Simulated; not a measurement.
Single-point calculation of C3H5FZn

C3H5FZn, SMILES CC(F)=[CH][ZnH], computed with RKS r2SCAN-D4/def2-TZVPP.

The geometry comes from this level: PBE0-D4/def2-TZVP. Figures and captions count atoms from 1; the log counts them from 0 in places.

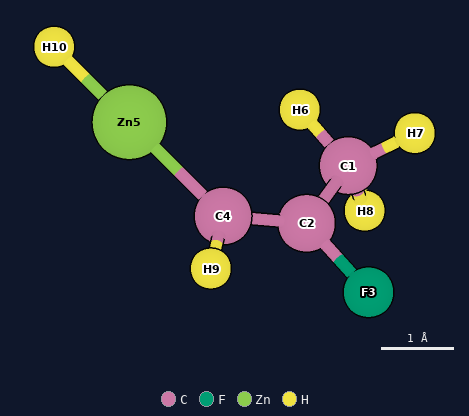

*The input geometry (ball-and-stick view, seen at a tilt; atoms are numbered from 1 in the order of the input). Sticks mark near contacts.*

**Key numbers**

- outcome: converged
- total energy: −54327.3594 eV
- mean-field energy: −54327.3117 eV
- dispersion energy: −0.0476 eV
- SCF solution under orbital rotations: stable
- HOMO: −6.28 eV
- LUMO: −1.29 eV
- largest force (length of the vector): 0.372 eV/Å
- dipole moment: 1.02 D
- hardware: 4 threads of Arm Neoverse V1, 23 GiB of memory available, shared host
- wall time: 6.5 s (CPU time 24 s)
- peak memory: 0.38 GiB

**The input**
```yaml
crystal:
  periodic: [false, false, false]
  atoms:
    - {symbol: C, position_ang: [0.641557, -0.724207, 0.962499]}
    - {symbol: C, position_ang: [-0.412753, -0.730426, -0.082743]}
    - {symbol: F, position_ang: [-1.015870, -1.944519, -0.119951]}
    - {symbol: C, position_ang: [-0.801426, 0.228674, -0.913253]}
    - {symbol: Zn, position_ang: [-0.035621, 1.983533, -0.963599]}
    - {symbol: H, position_ang: [1.145008, 0.241153, 1.013655]}
    - {symbol: H, position_ang: [0.206701, -0.945919, 1.941034]}
    - {symbol: H, position_ang: [1.385823, -1.497983, 0.754891]}
    - {symbol: H, position_ang: [-1.609455, -0.053329, -1.585838]}
    - {symbol: H, position_ang: [0.579038, 3.391923, -1.003595]}
basis:
  gaussian: {orbitals: def2-TZVPP}
hamiltonian: {xc: r2scan, dispersion: d4}
output: {forces: true, orbitals: {seedname: orbitals}}
```

Run as:
```bash
dft run in.yaml --threads 4 --pin off --events-out ev --progress --plain --max-ram 10444MiB
```

**Log**
```
Functional definition: r2SCAN
  name "r2SCAN"
  cite "Furness, Kaplan, Ning, Perdew & Sun, J. Phys. Chem. Lett. 11, 8208 (2020) doi:10.1021/acs.jpclett.0c02405"
  cite "Furness, Kaplan, Ning, Perdew & Sun, J. Phys. Chem. Lett. 11, 9248 (2020) doi:10.1021/acs.jpclett.0c03077"
  parent r2scan
  parameter k0 = 0.174
  parameter k1 = 0.065
  parameter a1 = 4.9479
  exchange = r2scan_x(k0 = k0, k1 = k1, a1 = a1)
  correlation = r2scan_c
1490 factors; their error is unknown
mean field evaluation 1: about -54314.0464 eV, gradient 8.6e1 eV
mean field evaluation 2: about -54272.8026 eV, gradient 1.7e2 eV
mean field evaluation 4: about -54326.7026 eV, gradient 1.7e1 eV
mean field evaluation 8: about -54327.3385 eV, gradient 2.4e-1 eV
mean field evaluation 16: about -54327.3117 eV, gradient 7.0e-4 eV
mean field -54327.31171919 eV, -1996.4918813058 hartree, gradient 4.4e-5 eV, S^2 0.000000; 0 other end points of the search recorded, 0 dependent functions left out
the calculation of the forces begins
reference -54327.31173338 eV, -1996.4918818271 hartree; 31, 31 occupied and 227, 227 virtual orbitals, 1490 factors
Total energy: -54327.35937428 eV, -1996.4936325978 hartree
Atom 0 at     0.641557    -0.724207     0.962499 Å, force     0.052934    -0.001108     0.053080 eV/Å
Atom 1 at    -0.412753    -0.730426    -0.082743 Å, force     0.207549     0.187428     0.119450 eV/Å
Atom 2 at    -1.015870    -1.944519    -0.119951 Å, force    -0.156314    -0.337277     0.000897 eV/Å
Atom 3 at    -0.801426     0.228674    -0.913253 Å, force    -0.031904     0.319327    -0.179464 eV/Å
Atom 4 at    -0.035621     1.983533    -0.963599 Å, force     0.039003     0.058242     0.011804 eV/Å
Atom 5 at     1.145008     0.241153     1.013655 Å, force    -0.008904    -0.004223    -0.006408 eV/Å
Atom 6 at     0.206701    -0.945919     1.941034 Å, force     0.009582    -0.009156    -0.009763 eV/Å
Atom 7 at     1.385823    -1.497983     0.754891 Å, force    -0.011441     0.001029     0.011376 eV/Å
Atom 8 at    -1.609455    -0.053329    -1.585838 Å, force    -0.002818     0.008396    -0.006594 eV/Å
Atom 9 at     0.579038     3.391923    -1.003595 Å, force    -0.097686    -0.222660     0.005620 eV/Å
Dipole moment:     0.153155     0.101571     0.105230 e Å
```

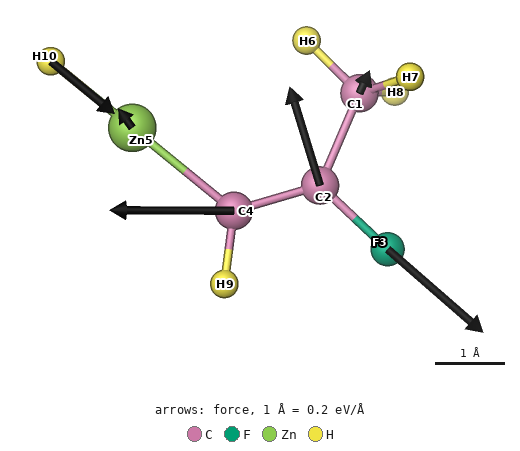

*Forces on the atoms as black arrows (ball-and-stick view, seen on its broad side; atoms are numbered from 1 in the order of the input); the smallest are left out.*

The largest act on F3 (0.37 eV/Å); C4 (0.37 eV/Å); C2 (0.30 eV/Å); H10 (0.24 eV/Å). The geometry is not a stationary point of this energy.

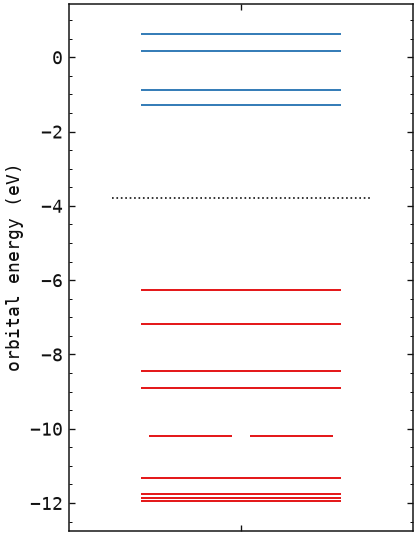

*Orbital energies near the frontier; the dotted line parts filled from empty levels, and levels within 0.02 eV of each other stand side by side.*

Highest filled −6.28 eV, lowest empty −1.29 eV, 4.99 eV apart.
